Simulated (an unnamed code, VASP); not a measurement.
# CdCl2: VASP beside the unnamed code

Wanted: the spread between two codes on one cell, functional and k mesh. The cell comes out of the VASP series on this material, whose earlier steps may have relaxed, scaled or displaced it; both programs get it as it stands.

Program: the unnamed code. Level of theory: plane waves, with VASP 6.6.1 beside it; zone-centre phonons at PBEsol and band structure at HSE06. Results are calculated unless marked as measured.

### 1. Starting point

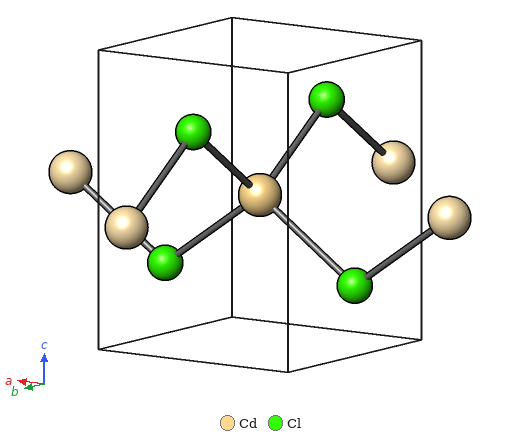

The cell as given, from a free direction (cadmium orange, chlorine green). Some periodic images of atoms are drawn too.

### 2. VASP: zone-centre phonons, PBEsol

Second derivatives magnify differences that forces hide, and they need a tight electronic threshold.

Lines of VASP's logs that name or quote its potential files are left out.

The input, INCAR:

```
SYSTEM = CdCl2
PREC = Accurate
ENCUT = 400
EDIFF = 1E-08
NELM = 100
ISMEAR = 0
SIGMA = 0.02
LREAL = .FALSE.
ALGO = Normal
GGA = PS
NBANDS = 19
LORBIT = 11
LWAVE = .FALSE.
LCHARG = .FALSE.
KPAR = 4
IBRION = 8
LEPSILON = .TRUE.
```

The input, POSCAR:

```
CdCl2
1.0
    4.0770760000      0.0000000000      0.0000000000
    0.0000000000      4.0770760000      0.0000000000
    0.0000000000      0.0000000000      5.3465560000
Cd Cl
1 2
Direct
    0.5000000000      0.5000000000      0.5000000000
    0.0000000000      0.5000000000      0.2354569280
    0.5000000000      0.0000000000      0.7645430720
```

The input, KPOINTS:

```
Automatic mesh
0
Gamma
10 10 8
0 0 0
```

PAW data sets: Cd and Cl (PBE family, release 64).

Launch:

```sh
mpirun -np 4 vasp_std
```

Numbers of over 12 decimals in the logs are rounded to 6 here.

The program printed:

```text
[banner, memory and clock lines left out]
running    4 mpi-ranks, on    1 nodes
 distrk:  each k-point on    1 cores,    4 groups
 distr:  one band on    1 cores,    1 groups

 POSCAR found type information on POSCAR CdCl
 POSCAR found :  2 types and       3 ions
|                                                                             |
|               ----> ADVICE to this user running VASP <----                  |
|                                                                             |
|     You enforced a specific xc type in the INCAR file but a different       |
|     [... a line on the potential file left out ...]
|     I HOPE YOU KNOW WHAT YOU ARE DOING!                                     |
|                                                                             |

 LDA part: xc-table for (Slater+PW92), standard interpolation
 POSCAR, INCAR and KPOINTS ok, starting setup
 FFT: planning ... GRIDC
 FFT: planning ... GRID_SOFT
 FFT: planning ... GRID
 WAVECAR not read
 entering main loop
       N       E                     dE             d eps       ncg     rms          rms(c)
DAV:   1     0.158946859455E+03    0.15895E+03   -0.10841E+04  4014   0.983E+02
DAV:   2     0.988972952729E+00   -0.15796E+03   -0.15383E+03  4959   0.262E+02
DAV:   3    -0.873804920629E+01   -0.97270E+01   -0.96988E+01  4659   0.671E+01
DAV:   4    -0.884191801934E+01   -0.10387E+00   -0.10384E+00  4830   0.742E+00
DAV:   5    -0.884355206862E+01   -0.16340E-02   -0.16340E-02  4904   0.899E-01    0.800E+00
DAV:   6    -0.822147096787E+01    0.62208E+00   -0.11093E+00  5083   0.152E+01    0.660E+00
DAV:   7    -0.816610206321E+01    0.55369E-01   -0.40374E-01  4569   0.473E+00    0.322E+00
DAV:   8    -0.816269073337E+01    0.34113E-02   -0.90585E-02  5072   0.352E+00    0.613E-01
DAV:   9    -0.816053423908E+01    0.21565E-02   -0.13554E-02  4592   0.164E+00    0.198E-01
DAV:  10    -0.816095128348E+01   -0.41704E-03   -0.15883E-03  4411   0.292E-01    0.662E-02
DAV:  11    -0.816101227810E+01   -0.60995E-04   -0.65465E-05  5043   0.711E-02    0.335E-02
DAV:  12    -0.816107240911E+01   -0.60131E-04   -0.65424E-05  4278   0.629E-02    0.569E-03
DAV:  13    -0.816107422347E+01   -0.18144E-05   -0.34490E-06  5219   0.187E-02    0.650E-03
DAV:  14    -0.816107518054E+01   -0.95707E-06   -0.11866E-06  4385   0.690E-03    0.341E-03
DAV:  15    -0.816107521676E+01   -0.36220E-07   -0.49756E-08  5273   0.154E-03    0.609E-04
DAV:  16    -0.816107521821E+01   -0.14466E-08   -0.52781E-09  3564   0.487E-04
   1 F= -.81610752E+01 E0= -.81610752E+01  d E =-.571356E-11
 Linear response reoptimize wavefunctions to high precision
DAV:   1    -0.816107522596E+01   -0.77548E-08   -0.12121E-09  3872   0.288E-04
DAV:   2    -0.816107522596E+01   -0.90949E-12   -0.11439E-10  2544   0.889E-05
 Linear response G [H, r] |phi>, progress :
  Direction:   1
       N       E                     dE             d eps       ncg     rms
RMM:   1    -0.104965684002E+03   -0.10497E+03    0.71141E+01  8147   0.831E+01
RMM:   2    -0.100243226225E+03    0.47225E+01   -0.84351E+00  6997   0.193E+01
RMM:   3    -0.100325439341E+03   -0.82213E-01   -0.20651E-01  6747   0.268E+00
RMM:   4    -0.100327703912E+03   -0.22646E-02    0.52915E-05  7073   0.354E-01
RMM:   5    -0.100327990028E+03   -0.28612E-03    0.46057E-04  7254   0.574E-02
RMM:   6    -0.100328034579E+03   -0.44551E-04    0.13243E-04  7421   0.110E-02
RMM:   7    -0.100328045846E+03   -0.11267E-04    0.23305E-05  7492   0.323E-03
RMM:   8    -0.100328047557E+03   -0.17109E-05    0.18834E-06  7241   0.185E-03
RMM:   9    -0.100328047975E+03   -0.41846E-06    0.22142E-06  5334   0.162E-03
RMM:  10    -0.100328048142E+03   -0.16677E-06   -0.10065E-06  4614   0.159E-03
RMM:  11    -0.100328048076E+03    0.65917E-07    0.66700E-05  4473   0.158E-03
RMM:  12    -0.100328048101E+03   -0.24597E-07   -0.14827E-05  4287   0.158E-03
 Linear response G [H, r] |phi>, progress :
  Direction:   2
       N       E                     dE             d eps       ncg     rms
RMM:   1    -0.115264471727E+03   -0.11526E+03   -0.30002E+01  7941   0.816E+01
RMM:   2    -0.110756807782E+03    0.45077E+01   -0.65810E+00  6920   0.183E+01
RMM:   3    -0.110832461358E+03   -0.75654E-01   -0.14303E-01  6740   0.241E+00
RMM:   4    -0.110834963079E+03   -0.25017E-02   -0.37399E-03  7001   0.337E-01
RMM:   5    -0.110834932699E+03    0.30380E-04   -0.23450E-04  7189   0.556E-02
RMM:   6    -0.110834923588E+03    0.91108E-05   -0.44286E-05  7321   0.104E-02
RMM:   7    -0.110834921512E+03    0.20762E-05   -0.20788E-05  7407   0.308E-03
RMM:   8    -0.110834921106E+03    0.40533E-06   -0.23302E-05  7082   0.178E-03
RMM:   9    -0.110834920911E+03    0.19542E-06   -0.18812E-05  5128   0.156E-03
RMM:  10    -0.110834920989E+03   -0.77826E-07   -0.27509E-05  4454   0.154E-03
[...]
RMM:   8    -0.588005808921E+00   -0.95467E-04   -0.16441E-06 16489   0.106E-02    0.256E-03
RMM:   9    -0.588099158479E+00   -0.93350E-04   -0.33311E-07 15106   0.456E-03    0.617E-04
RMM:  10    -0.588115895148E+00   -0.16737E-04   -0.59525E-08 17051   0.161E-03    0.227E-04
RMM:  11    -0.588115212307E+00    0.68284E-06    0.30442E-07 16068   0.416E-04    0.660E-05
RMM:  12    -0.588114635043E+00    0.57726E-06    0.19676E-07 14083   0.227E-04    0.406E-05
[...]
RMM:   7    -0.433045134489E+00   -0.16427E-05   -0.80237E-08 16058   0.164E-03    0.281E-04
RMM:   8    -0.433045184763E+00   -0.50274E-07   -0.12663E-08 16516   0.633E-04    0.187E-04
RMM:   9    -0.433044437123E+00    0.74764E-06   -0.44282E-09 16335   0.290E-04    0.332E-05
RMM:  10    -0.433044431700E+00    0.54223E-08   -0.27350E-09 17558   0.684E-05    0.164E-05
 first order change of Fermi-energy   0.19132E-05
 force on displaced ion       1 direction 1 :  -4.658   0.000   0.000
 Born effective charge ion    1 direction 1 :   2.325   0.000   0.000
 Linear response progress:
  Degree of freedom:   2/  5
       N       E                     dE             d eps       ncg     rms          rms(c)
RMM:   1    -0.439042843596E+00   -0.43904E+00   -0.21243E-01 11867   0.294E+00
RMM:   2    -0.439161561901E+00   -0.11872E-03   -0.27266E-03 10630   0.353E-01    0.180E-01
RMM:   3    -0.438397013247E+00    0.76455E-03   -0.20161E-04 12194   0.793E-02    0.107E-01
RMM:   4    -0.437713823859E+00    0.68319E-03   -0.74424E-05 12389   0.495E-02    0.346E-02
RMM:   5    -0.437473491304E+00    0.24033E-03   -0.22328E-05 11417   0.272E-02    0.808E-03
RMM:   6    -0.437530368153E+00   -0.56877E-04   -0.30907E-06 10721   0.981E-03    0.125E-03
RMM:   7    -0.437531581782E+00   -0.12136E-05   -0.10539E-07 11703   0.209E-03    0.746E-04
RMM:   8    -0.437532821005E+00   -0.12392E-05   -0.10892E-07 10753   0.154E-03    0.176E-04
RMM:   9    -0.437532449827E+00    0.37118E-06   -0.67293E-09 12526   0.261E-04    0.107E-04
RMM:  10    -0.437532705004E+00   -0.25518E-06   -0.22835E-09 11388   0.273E-04    0.376E-05
RMM:  11    -0.437532600899E+00    0.10411E-06   -0.28345E-10 12496   0.769E-05    0.161E-05
RMM:  12    -0.437532626808E+00   -0.25910E-07    0.13289E-09 12121   0.661E-05    0.481E-06
RMM:  13    -0.437532614225E+00    0.12583E-07   -0.23526E-09 12150   0.414E-05    0.266E-06
RMM:  14    -0.437532616363E+00   -0.21379E-08    0.55424E-09 11799   0.378E-05    0.536E-07
 first order change of Fermi-energy  -0.30902E-05
 force on displaced ion       1 direction 3 :   0.000   0.000  -7.522
 Born effective charge ion    1 direction 3 :   0.000   0.000   1.645
 Linear response progress:
  Degree of freedom:   3/  5
       N       E                     dE             d eps       ncg     rms          rms(c)
RMM:   1    -0.194999136882E+00   -0.19500E+00    0.41843E-02 21325   0.240E+00
RMM:   2    -0.194474861835E+00    0.52428E-03   -0.29640E-03 15195   0.358E-01    0.186E-01
RMM:   3    -0.194929383737E+00   -0.45452E-03   -0.22693E-04 14948   0.818E-02    0.100E-01
RMM:   4    -0.195357045769E+00   -0.42766E-03   -0.14612E-04 15099   0.556E-02    0.188E-02
RMM:   5    -0.195231467596E+00    0.12558E-03   -0.11152E-05 15915   0.172E-02    0.402E-03
RMM:   6    -0.195249226691E+00   -0.17759E-04   -0.25384E-07 16653   0.278E-03    0.255E-03
RMM:   7    -0.195268034821E+00   -0.18808E-04   -0.25005E-07 14709   0.221E-03    0.456E-04
RMM:   8    -0.195266042035E+00    0.19928E-05   -0.94793E-09 16899   0.495E-04    0.251E-04
RMM:   9    -0.195263233702E+00    0.28083E-05   -0.14443E-08 15374   0.358E-04    0.509E-05
RMM:  10    -0.195263928913E+00   -0.69521E-06   -0.54509E-09 17066   0.125E-04    0.368E-05
RMM:  11    -0.195264366019E+00   -0.43711E-06    0.37195E-08 15093   0.915E-05    0.985E-06
RMM:  12    -0.195264209117E+00    0.15690E-06    0.29778E-08 17070   0.548E-05    0.198E-06
RMM:  13    -0.195264193705E+00    0.15412E-07   -0.29320E-08 16409   0.462E-05    0.180E-06
RMM:  14    -0.195264197202E+00   -0.34975E-08   -0.30098E-08 13773   0.429E-05    0.384E-07
 first order change of Fermi-energy   0.79003E-05
 force on displaced ion       2 direction 1 :  -5.983   0.000  -0.000
 Born effective charge ion    2 direction 1 :  -1.771   0.000  -0.000
 Linear response progress:
  Degree of freedom:   4/  5
       N       E                     dE             d eps       ncg     rms          rms(c)
RMM:   1    -0.196517891830E+00   -0.19652E+00   -0.12469E-02 20275   0.224E+00
RMM:   2    -0.195034551853E+00    0.14833E-02   -0.25822E-03 15255   0.328E-01    0.564E-02
RMM:   3    -0.195124167920E+00   -0.89616E-04   -0.45708E-05 15654   0.459E-02    0.326E-02
RMM:   4    -0.195311207129E+00   -0.18704E-03   -0.15682E-05 16198   0.244E-02    0.636E-03
RMM:   5    -0.195338384791E+00   -0.27178E-04   -0.44434E-07 16495   0.403E-03    0.292E-03
RMM:   6    -0.195339784447E+00   -0.13997E-05   -0.17105E-07 16310   0.228E-03    0.395E-04
RMM:   7    -0.195338602183E+00    0.11823E-05   -0.23376E-08 16636   0.607E-04    0.179E-04
RMM:   8    -0.195338510991E+00    0.91192E-07   -0.14565E-08 15709   0.293E-04    0.730E-05
RMM:   9    -0.195338534904E+00   -0.23912E-07   -0.15916E-08 16766   0.985E-05    0.189E-05
RMM:  10    -0.195338576527E+00   -0.41623E-07   -0.42332E-08 16982   0.678E-05    0.829E-06
RMM:  11    -0.195338603169E+00   -0.26642E-07    0.89632E-09 16765   0.570E-05    0.955E-07
RMM:  12    -0.195338598456E+00    0.47135E-08   -0.23026E-09 13939   0.502E-05    0.515E-07
 first order change of Fermi-energy   0.17703E-03
 force on displaced ion       2 direction 2 :   0.000  -0.369  -0.000
 Born effective charge ion    2 direction 2 :   0.000  -0.554  -0.000
 Linear response progress:
  Degree of freedom:   5/  5
       N       E                     dE             d eps       ncg     rms          rms(c)
RMM:   1    -0.205692328705E+00   -0.20569E+00    0.13732E-02 15081   0.233E+00
RMM:   2    -0.204291365073E+00    0.14010E-02   -0.23933E-03 10793   0.331E-01    0.183E-01
RMM:   3    -0.204490182174E+00   -0.19882E-03   -0.12189E-04 11396   0.560E-02    0.102E-01
RMM:   4    -0.204710015837E+00   -0.21983E-03   -0.66865E-05 11597   0.332E-02    0.210E-02
RMM:   5    -0.204696091295E+00    0.13925E-04   -0.39348E-06 11706   0.990E-03    0.694E-03
RMM:   6    -0.204671574344E+00    0.24517E-04   -0.77095E-07 10903   0.331E-03    0.244E-03
RMM:   7    -0.204673875199E+00   -0.23009E-05   -0.34770E-07 11333   0.134E-03    0.432E-04
RMM:   8    -0.204676048686E+00   -0.21735E-05   -0.64494E-08 10573   0.742E-04    0.187E-04
RMM:   9    -0.204675303828E+00    0.74486E-06   -0.23794E-08 11433   0.319E-04    0.644E-05
RMM:  10    -0.204675310598E+00   -0.67699E-08   -0.27265E-09 11561   0.138E-04    0.168E-05
 first order change of Fermi-energy   0.72997E+01
 force on displaced ion       2 direction 3 :   0.000   0.000  -4.701
 Born effective charge ion    2 direction 3 :   0.000   0.000  -0.823
 Born effective charges drift removed
 Linear response finished
```

(Continued in part 2 of 3.)

[Lines on the potential files, build, host, timing and source positions are cut from VASP's logs without a mark.]

[Logs are printed without paths, hosts, clocks, repeated set-up lines and the standing remarks that a program may print on its own settings, such as how far it seeks lower states.]

[Hosts, paths, dates, database ids (printed as entryN), source tags and the programs' standing remarks are cut or masked in the printed files.]
